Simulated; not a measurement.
# The ZnS/CdS superlattice along [001]: levels across the interface, part 2 of 3

Aim: core levels and layer-resolved states across the ZnS/CdS superlattice along [001]. Spin–orbit coupling is left out of the bands throughout.

DFT, LDA, plane-wave PAW, scalar-relativistic; PAW set soft_1.

So far: Set-up; Relaxation.

**3. Bands by layer**

The main run: states along the in-plane path, weighed by the side they lie on, with the projected DOS and the planar potential.

input.yaml

```yaml
crystal:
  lattice:
    - [4.0487166524, 0.0, 0.0]
    - [0.0, 4.0487166524, 0.0]
    - [0.0, 0.0, 21.0610919189]
  atoms:
    - { symbol: Zn, position: [0.0, 0.0, -0.0014335681] }
    - { symbol: S, position: [0.5, 0.0, 0.054733446] }
    - { symbol: Zn, position: [0.5, 0.5, 0.1108268099] }
    - { symbol: S, position: [0.0, 0.5, 0.1670200132] }
    - { symbol: Zn, position: [0.0, 0.0, 0.2231712251] }
    - { symbol: S, position: [0.5, 0.0, 0.2793199637] }
    - { symbol: Zn, position: [0.5, 0.5, 0.3354929748] }
    - { symbol: S, position: [0.0, 0.5, 0.3912448822] }
    - { symbol: Cd, position: [0.0, 0.0, 0.4603631561] }
    - { symbol: S, position: [0.5, 0.0, 0.5292587614] }
    - { symbol: Cd, position: [0.5, 0.5, 0.5981347563] }
    - { symbol: S, position: [0.0, 0.5, 0.6670426027] }
    - { symbol: Cd, position: [0.0, 0.0, 0.7359073773] }
    - { symbol: S, position: [0.5, 0.0, 0.8048271811] }
    - { symbol: Cd, position: [0.5, 0.5, 0.8736926297] }
    - { symbol: S, position: [0.0, 0.5, 0.9428290564] }
kpoints:
  mp_grid: { grid: [6, 6, 2] }
scf:
  occupations: { method: fermi_dirac, width: 0.02 }
  n_extra_bands: 18
hamiltonian:
  xc: lda
  pseudopotentials: { kind: paw, paw: { folder: soft_1 }, xc_functional: pbe }
output:
  forces: true
  stress: true
  write_potential: true
  volumetric_format: []
  dos:
    projected: true
    de: 0.05
    e_range: [-30, 12]
    nscf_kmesh: { grid: [10, 10, 2] }
    method: { smearing: { sigma: 0.1, scheme: gaussian } }
  eigenstates:
    kpoints:
      - [0.5, 0.5, 0.0]
      - [0.46428571, 0.46428571, 0.0]
      - [0.42857143, 0.42857143, 0.0]
      - [0.39285714, 0.39285714, 0.0]
      - [0.35714286, 0.35714286, 0.0]
      - [0.32142857, 0.32142857, 0.0]
      # [... 26 more points ...]
      - [0.5, 0.4, 0.0]
      - [0.5, 0.45, 0.0]
    e_range: [-8.0, 6.0]
    unfold:
      supercell_matrix: [[1, 0, 0], [0, 1, 0], [0, 0, 1]]
      layers: { axis: 3, edges: [0.11215, 0.28953, 0.60191, 0.78953] }
```

Started as:

```
dft run input.yaml --threads 4 --pin off --max-ram 11264MiB --backend cpu --events-out ev --progress --plain --runs-dir out
```

Numbers of over 12 decimals in the logs are rounded to 6 here.

The program printed:

```text
[...]
Crystal: 16 atoms, lattice volume = 345.236 Å³
Basis set: ecut = 420 eV, 6775 PW (Γ)
Bands: 106, of which v1, the nominal top of the filled ones, is band 88 counted from 1 (87 counted from 0)
Symmetry: 4 space group operations
[...]
k-points: 32 of 72
[...]
SCF iter   1: F=—  HF=-52424.848356 eV  |F-HF|=—  |Δ(HF+E_count)|=         —  Δρ=2.88e-2  dr2=2.70e0  ethr=3.10e-3  ⟨swp⟩=6.8  Hψ=14517  notcnv=0  defer=107
[...]
SCF iter  10: F=-52424.058506 eV  HF=-52424.058506 eV  |F-HF|=3.10e-8  |Δ(HF+E_count)|=   1.46e-7  Δρ=5.40e-6  dr2=7.55e-8  ethr=5.68e-11  ⟨swp⟩=18.0  Hψ=30895  notcnv=0
SCF 1 converged in 10 iterations: F = -52424.058506 eV  dr2 = 7.55e-8
[...]
NSCF: frozen V_eff on 72 k-points
[...]
SCF converged after 10 iterations
Free energy (F): -52424.058506 eV
[...]
Internal energy: -52424.058506 eV  (E = F + TS)
E sigma→0 (E₀):  -52424.058506 eV
Fermi energy:    7.244726 eV
[...]
--- Forces (eV/Å), atoms counted from 1 ---
  atom   1  Zn     0.00000000     0.00000000     0.00170988
  atom   2  S     -0.00000000     0.00000000    -0.00259419
  atom   3  Zn     0.00000000     0.00000000     0.00308837
  atom   4  S     -0.00000000     0.00000000    -0.00217328
  atom   5  Zn     0.00000000     0.00000000     0.00313550
  atom   6  S      0.00000000     0.00000000     0.00047031
  atom   7  Zn    -0.00000000     0.00000000    -0.00291608
  atom   8  S      0.00000000     0.00000000     0.00187072
  atom   9  Cd    -0.00000000     0.00000000    -0.00083395
  atom  10  S     -0.00000000     0.00000000    -0.00110833
  atom  11  Cd     0.00000000     0.00000000     0.00270507
  atom  12  S     -0.00000000     0.00000000    -0.00291282
  atom  13  Cd     0.00000000     0.00000000     0.00328603
  atom  14  S     -0.00000000     0.00000000    -0.00381959
  atom  15  Cd     0.00000000     0.00000000     0.00324705
  atom  16  S     -0.00000000     0.00000000    -0.00316858
  max |Σ_I F_I| component: 1.39e-5 eV/Å
--- Stress (GPa, compression-positive) ---
       -2.737951       0.000000      -0.000000
        0.000000      -2.724312       0.000000
       -0.000000       0.000000      -0.009169
  P = ⅓ Tr σ = -1.8238 GPa (-18.238 kbar)
--- Band table (eV; the first three rows and the last of 32) ---
  k-point 0: bands = [... 84 lower, 6.1084, 6.5139, 6.5144, 6.6480, 7.8413, 9.1345, 9.1762, 9.2968, ... 14 higher]
  k-point 1: bands = [... 84 lower, 6.2868, 6.2871, 6.4695, 6.4700, 8.1879, 8.5190, 9.2856, 9.3805, ... 14 higher]
  k-point 2: bands = [... 84 lower, 6.2009, 6.3114, 6.4205, 6.4357, 8.7624, 9.3083, 9.5476, 9.6209, ... 14 higher]
  k-point 31: bands = [... 84 lower, 4.4411, 4.4411, 4.7234, 4.7234, 10.0771, 10.0917, 10.2520, 10.2798, ... 14 higher]
```

Wall time 2.4 min (4 threads of AMD EPYC 7B13 (Zen 3), shared host); peak memory 2 GiB; 9.4 min of CPU time.

This step gave:

```yaml
gap_on_the_k_mesh: 1.193 eV
zero_of_energy: valence-band maximum
share_of_occupied_states_in_no_projected_shell: 0.0112 of the occupied states in the window
```

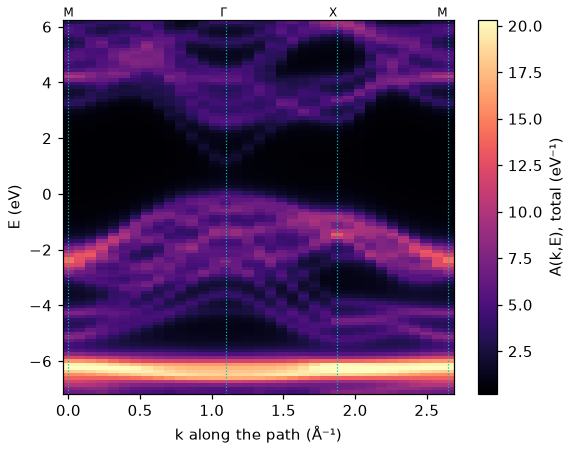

A(k,E), total over k along the path and E. Zero: valence-band maximum.

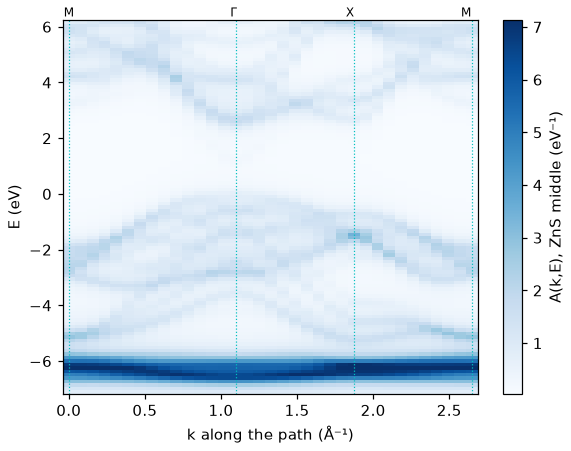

A(k,E), ZnS middle over k along the path and E. Zero: valence-band maximum.

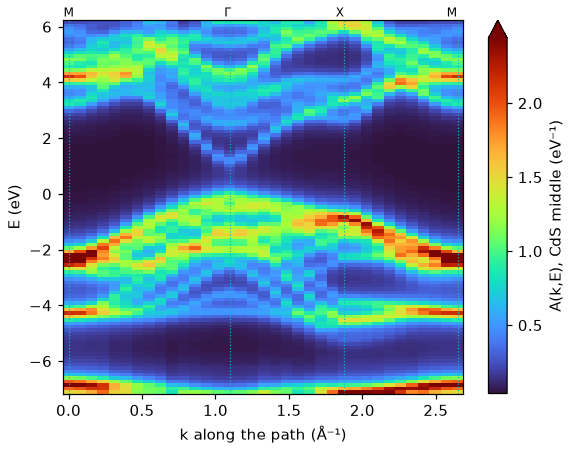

A(k,E), CdS middle over k along the path and E. Zero: valence-band maximum.

Peaks of A(k,E) at the labelled points: for each region the eleven nearest the zero at most, each over 6 % of that point's highest, less those above the energy where the solved bands run out; weight and spread sum the levels within three half widths or 0.3 eV, so near peaks share levels. Peaks of the spectral function, the first 40 of 87 rows:

```
point   weight on  E (eV)  A (1/eV)  weight near the peak  rms spread of levels (eV)
    M       total    -6.2     21.01                    21                      0.248
    M       total   -5.12     7.947                     4                      0.028
    M       total   -4.28     7.398                     4                      0.007
    M       total   -2.38     14.67                    16                      0.283
    M       total    3.26     3.768                     2                      0.001
    M       total    4.22      9.98                     8                      0.263
    M       total    4.84     5.581                     5                      0.294
    M       total     5.9     5.255                     4                      0.118
    M  ZnS middle   -6.22     7.436                 7.382                      0.238
    M  ZnS middle    -5.1     2.904                 1.577                      0.023
    M  ZnS middle   -2.66     2.172                 2.432                      0.264
    M  ZnS middle   -1.96     1.765                 1.789                      0.226
    M  ZnS middle    3.26     0.472                 0.237                      0.001
    M  ZnS middle    4.24     1.451                  0.99                      0.197
    M  ZnS middle    5.08     1.223                 0.724                      0.104
    M  ZnS middle    5.96     1.562                 1.228                       0.12
    M  CdS middle   -6.84     2.439                 2.535                      0.267
    M  CdS middle   -4.28     2.159                 1.317                      0.006
    M  CdS middle   -2.36     3.431                 2.696                       0.16
    M  CdS middle    3.26     0.903                 0.496                      0.001
    M  CdS middle    4.22     2.152                 1.812                      0.273
    M  CdS middle    4.82      1.17                   1.2                       0.33
    M  CdS middle     5.8     0.522                 0.343                      0.117
    Γ       total    -4.2     2.465                     2                      0.299
    Γ       total   -3.58     4.035                     2                      0.027
    Γ       total   -2.42     7.772                     8                      0.296
    Γ       total   -2.02     5.793                     8                      0.386
    Γ       total   -1.38     8.118                     6                      0.143
    Γ       total   -0.58     7.667                     9                      0.394
    Γ       total   -0.12     5.863                     7                      0.254
    Γ       total     1.2     2.135                     1                          0
    Γ       total    2.58     5.601                     5                      0.242
    Γ       total    3.22     4.587                     5                      0.323
    Γ       total     4.1     6.079                     6                       0.28
    Γ  ZnS middle   -6.56     6.627                 6.944                      0.216
    Γ  ZnS middle   -6.18     5.787                  7.36                       0.24
    Γ  ZnS middle   -3.56     0.945                 0.443                      0.023
    Γ  ZnS middle   -2.82     1.975                 1.727                        0.2
    Γ  ZnS middle   -2.48     1.637                 1.963                      0.285
    Γ  ZnS middle   -1.42     1.419                 1.292                      0.291
```

The DOS has structure finer than the step of the table below, so its rows give means over 1 eV, whole bins alone (the curve runs from -14.9 to 5.87 eV). Peaks (eV: height): total -7.8: 61.9, -7.4: 65.3, -6.5: 60.0, -6.2: 65.2; S 3p -4.7: 5.64, -4.3: 8.66, -1.7: 13.6, -1.1: 13.1; Zn 3d -6.5: 54.1, -6.2: 62.6; Cd 4d -7.8: 57.0, -7.4: 63.5; S 3s -12.1: 30.8.

* holds the states left over by the projection beside any projected weight of its own, shared among the starred shells. Table of DOS by E, zero at the valence-band maximum; means over each step; 7 of 9 lines; values in states/eV/cell:

| E (eV) | total | S 3p | Zn 3d | Cd 4d | S 3s | Cd 5s | Zn 4s |
| --- | --- | --- | --- | --- | --- | --- | --- |
| -14 | 0 | 0 | 0 | 0 | 0 | 0 | 7.0e-6 |
| -13 | 2.61 | 0.0186 | 0.0369 | 0.0268 | 1.87 | 0.178 | 0.462 |
| -12 | 13.4 | 0.0419 | 0.350 | 0.676 | 11.3 | 0.582 | 0.422 |
| -11 | 0 | 0 | 0 | 0 | 0 | 0 | 0 |
| -10 | 0 | 0 | 0 | 0 | 0 | 0 | 0 |
| -9 | 0 | 0 | 0 | 0 | 0 | 0 | 0 |
| -8 | 24.3 | 1.38 | 0.0982 | 22.6 | 0.0456 | 0.0955 | 0.0265 |
| -7 | 24.7 | 1.06 | 8.15 | 14.7 | 0.392 | 0.132 | 0.138 |
| -6 | 31.1 | 1.05 | 29.2 | 0.259 | 0.257 | 0.0454 | 0.225 |
| -5 | 4.95 | 3.01 | 0.513 | 0.0621 | 0.152 | 0.234 | 0.921 |
| -4 | 7.60 | 4.59 | 0.443 | 0.270 | 0.382 | 1.35 | 0.455 |
| -3 | 7.78 | 6.15 | 0.360 | 0.248 | 0.262 | 0.283 | 0.175 |
| -2 | 13.9 | 12.0 | 0.409 | 0.459 | 0.161 | 0.170 | 0.118 |
| -1 | 12.1 | 10.7 | 0.329 | 0.476 | 0.0635 | 0.0584 | 0.0428 |
| 0 | 1.69 | 1.52 | 0.0521 | 0.0732 | 0.00542 | 0.00328 | 0.00363 |
| 1 | 0.0157 | 0.00159 | 0 | 0 | 0.00473 | 0.00690 | 0.00221 |
| 2 | 0.379 | 0.0849 | 5.9e-4 | 0.00148 | 0.0795 | 0.154 | 0.0431 |
| 3 | 4.47 | 0.828 | 0.00722 | 0.00569 | 0.394 | 0.966 | 0.920 |
| 4 | 9.98 | 1.74 | 0.0132 | 0.0165 | 0.401 | 1.88 | 1.47 |
| 5 | 8.11 | 1.27 | 0.00920 | 0.0120 | 0.0859 | 0.939 | 0.920 |

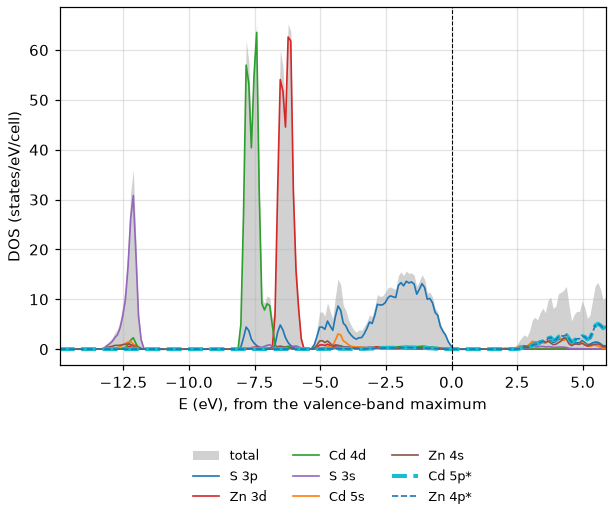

DOS, plotted against E.

This run's widths, added to any smearing of the DOS itself: Gaussian 0.35 eV, Lorentzian 0.1 eV plus 0.05 an eV of depth. The intensity by binding energy, zero at the valence-band maximum; values in % of the maximum within 13 eV:

| binding energy (eV) | 21.2 eV | 60 eV | 1486.7 eV | 5950 eV |
| --- | --- | --- | --- | --- |
| -1 | 1.42 | 0.257 | 0.294 | 0.319 |
| 0 | 11.7 | 0.928 | 1.01 | 0.942 |
| 1 | 87.3 | 5.51 | 5.92 | 5.49 |
| 2 | 92.7 | 5.79 | 6.46 | 6.93 |
| 3 | 49.7 | 3.77 | 4.60 | 6.37 |
| 4 | 36.9 | 4.08 | 5.73 | 11.7 |
| 5 | 28.3 | 4.87 | 6.48 | 9.07 |
| 6 | 36.6 | 27.4 | 35.8 | 19.2 |
| 7 | 41.9 | 47.3 | 49.9 | 46.7 |
| 8 | 48.6 | 59.5 | 59.4 | 59.5 |
| 9 | 4.84 | 5.59 | 5.86 | 6.29 |
| 10 | 1.78 | 2.07 | 2.50 | 3.67 |
| 11 | 0.966 | 1.64 | 2.92 | 7.05 |
| 12 | - | 6.07 | 15.7 | 48.2 |
| 13 | - | 2.22 | 5.87 | 18.5 |
| 14 | - | 0.627 | 1.31 | 3.61 |

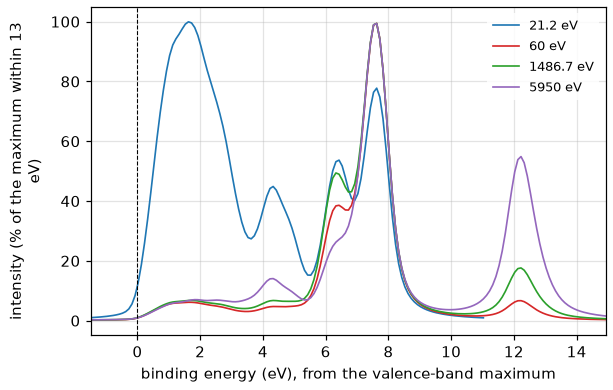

Intensity against binding energy.

Maxima picked by a test of local sharpness, so broad peaks and shoulders can be missing; peaks within 0.45 eV of a curve's cut are left out. Valence peaks, by row:

| photon energy (eV) | binding energy (eV) | height (% of the maximum within 13 eV) | main shell | its share (%) |
| --- | --- | --- | --- | --- |
| 21.2 | 7.601 | 77.94 | Cd 4d | 82.82 |
| 21.2 | 6.401 | 53.88 | Zn 3d | 59.14 |
| 21.2 | 4.301 | 44.97 | S 3p | 94.21 |
| 21.2 | 1.651 | 100 | S 3p | 97.59 |
| 60 | 12.2 | 6.729 | S 3s | 62.03 |
| 60 | 7.601 | 100 | Cd 4d | 97.8 |
| 60 | 6.401 | 38.68 | Zn 3d | 72.89 |
| 1487 | 12.2 | 17.71 | S 3s | 82.16 |
| 1487 | 7.601 | 100 | Cd 4d | 96.79 |
| 1487 | 6.351 | 49.53 | Zn 3d | 79.71 |
| 5950 | 12.2 | 55.03 | S 3s | 89.07 |
| 5950 | 7.601 | 100 | Cd 4d | 96.6 |
| 5950 | 4.301 | 14.14 | Cd 5s | 44.13 |

The planar mean, electrostatic potential oscillates, so the rows of the table below give means over windows of 1 Å about each position, cut where the curve ends. Its maxima inside the range that stand out by 2 % of the span (Å: eV): 0.9: -2.86, 3.4: -2.86, 5.7: -2.85, 6.1: -2.85, 9.1: -1.13, 10.4: -1.06, 11.8: -1.11, 13.3: -1.06, 14.8: -1.08, 16.2: -1.08, 17.7: -1.07, 19.0: -1.14. Its minima: 2.3: -4.45, 4.7: -4.44, 5.9: -2.92, 7.0: -4.41, 9.7: -2.43, 11.1: -2.37, 12.6: -2.42, 14.0: -2.38, 15.5: -2.42, 17.0: -2.37, 18.4: -2.44.

From the valence-band maximum. Planar mean, electrostatic potential against z; means over each step:

| z (Å) | planar mean, electrostatic potential (eV) |
| --- | --- |
| 0 | -3.73 |
| 1 | -2.91 |
| 2 | -3.63 |
| 3 | -3.15 |
| 4 | -3.11 |
| 5 | -3.66 |
| 6 | -2.90 |
| 7 | -3.80 |
| 8 | -2.77 |
| 9 | -1.63 |
| 10 | -1.81 |
| 11 | -2.04 |
| 12 | -1.58 |
| 13 | -1.70 |
| 14 | -2.09 |
| 15 | -1.63 |
| 16 | -1.62 |
| 17 | -2.09 |
| 18 | -1.72 |
| 19 | -1.63 |
| 20 | -2.68 |

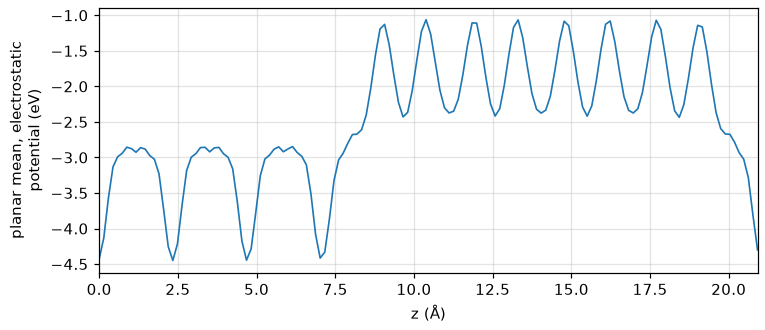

Planar mean, electrostatic potential, plotted against z.

The intensity has structure finer than the step of the table below, so its rows give means over 2 eV, whole bins alone (the curve runs from -14.9 to 1.47 eV). Peaks (eV: height): Zn L-alpha -6.3: 99.8; S K-beta -1.6: 100.0; S K-beta, E along x -1.6: 99.2; S K-beta, E along y -1.6: 99.2; S K-beta, E along z -1.5: 102.

Shapes are the site's partial DOS without matrix elements, which overweights lines from ligand s bands. Table of intensity by emission energy less the core level's binding energy, zero at the valence-band maximum; means over each step; values in % of the unpolarised maximum:

| emission energy less the core level's binding energy (eV) | Zn L-alpha | S K-beta | S K-beta, E along x | S K-beta, E along y | S K-beta, E along z | S L2,3 |
| --- | --- | --- | --- | --- | --- | --- |
| -12 | 1.74 | 0.907 | 0.914 | 0.914 | 0.894 | 64.6 |
| -10 | 2.83 | 1.73 | 1.77 | 1.77 | 1.65 | 5.43 |
| -8 | 18.5 | 8.94 | 9.20 | 9.21 | 8.42 | 2.81 |
| -6 | 69.9 | 17.5 | 18.7 | 18.7 | 15.2 | 3.64 |
| -4 | 10.5 | 43.2 | 44.0 | 44.0 | 41.7 | 4.27 |
| -2 | 3.86 | 88.1 | 87.5 | 87.4 | 89.4 | 2.38 |
| 0 | 1.56 | 35.5 | 33.4 | 33.4 | 39.9 | 0.416 |

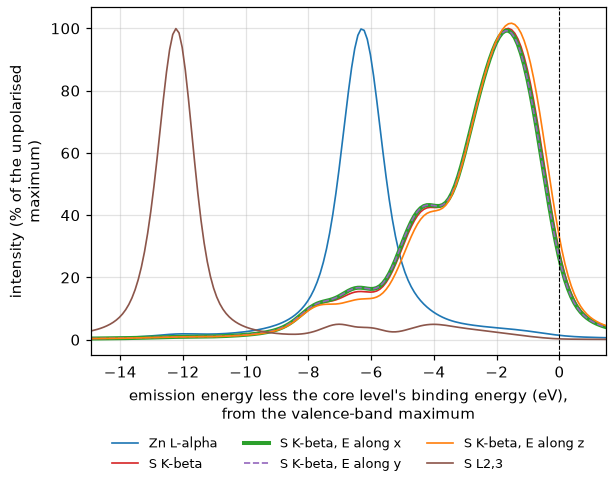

Intensity, plotted against emission energy less the core level's binding energy.

Shapes are the site's partial DOS without matrix elements, which overweights lines from ligand s bands. Emission peaks, by row:

| line | energy (eV) | height (%) |
| --- | --- | --- |
| Zn L-alpha | -6.301 | 100 |
| S K-beta | -1.651 | 100 |
| S K-beta, E along x | -6.401 | 16.72 |
| S K-beta, E along x | -1.651 | 99.33 |
| S K-beta, E along y | -6.401 | 16.74 |
| S K-beta, E along y | -1.651 | 99.3 |
| S K-beta, E along z | -1.551 | 101.7 |
| S L2,3 | -12.2 | 100 |

Recipe: projected DOS times atomic cross section and asymmetry factor (linear light, 0° from the polarisation), occupied states only, Fermi edge at 300 K, a Lorentzian width of 0.1 eV growing by 0.05 eV per eV of binding energy, and a resolution of 0.35 eV. Curves are cut 10 eV under the photon energy, above any shell that the free atom's threshold puts out of reach, or at the lower edge of the window: 11.1 eV at 21.2 eV, 15 eV at 60 eV, 15 eV at 1486.7 eV and 15 eV at 5950 eV. A star in tables and legends marks shells that hold the states left over by the projection (1.1 % of the filled ones), a stand-in for orbitals that the files don't project on. Matrix elements of the solid and inelastic losses aren't modelled, nor non-dipole terms, which matter above 3 keV.

Share of each shell in the spectrum's area (%), by photon energy:

```csv
shell,21.2 eV,60 eV,1486.7 eV,5950 eV
Zn 4s,0.1,0.2,0.9,4.1
Zn 3d,8.9,19.1,22.2,6.8
S 3s,0.0,3.7,11.0,31.0
S 3p,71.8,6.6,5.7,3.3
Cd 5s,0.0,0.1,0.9,5.1
Cd 4d,18.9,70.3,59.3,49.5
```

Cross sections used, in Mb an electron:

```csv
shell,21.2 eV,60 eV,1486.7 eV,5950 eV
Zn 4s,0.018,0.040,4.0e-4,2.2e-5
Zn 3d,0.39,0.93,0.0011,5.4e-6
S 3s,-,0.19,9.8e-4,3.4e-5
S 3p,1.1,0.18,2.5e-4,2.5e-6
Cd 5s,0.0084,0.029,3.6e-4,2.6e-5
Cd 4d,0.96,2.1,0.0026,3.2e-5
```

Regions along c: ZnS middle from 2.4 to 6.1 Å, CdS middle from 12.7 to 16.6 Å.

The largest force component on a free atom is 0.004 eV/Å, so the atoms are at rest for these settings too.

(Continued in part 3 of 3.)

[Logs are printed without paths, hosts, clocks, repeated set-up lines and the standing remarks that a program may print on its own settings, such as how far it seeks lower states.]

[Hosts, paths, dates, database ids (printed as entryN), source tags and the programs' standing remarks are cut or masked in the printed files.]

[Maps of the electrostatic potential energy from the program leave out the sawtooth potential of an applied field or a dipole correction, so their vacuum need not be flat; work functions include it.]
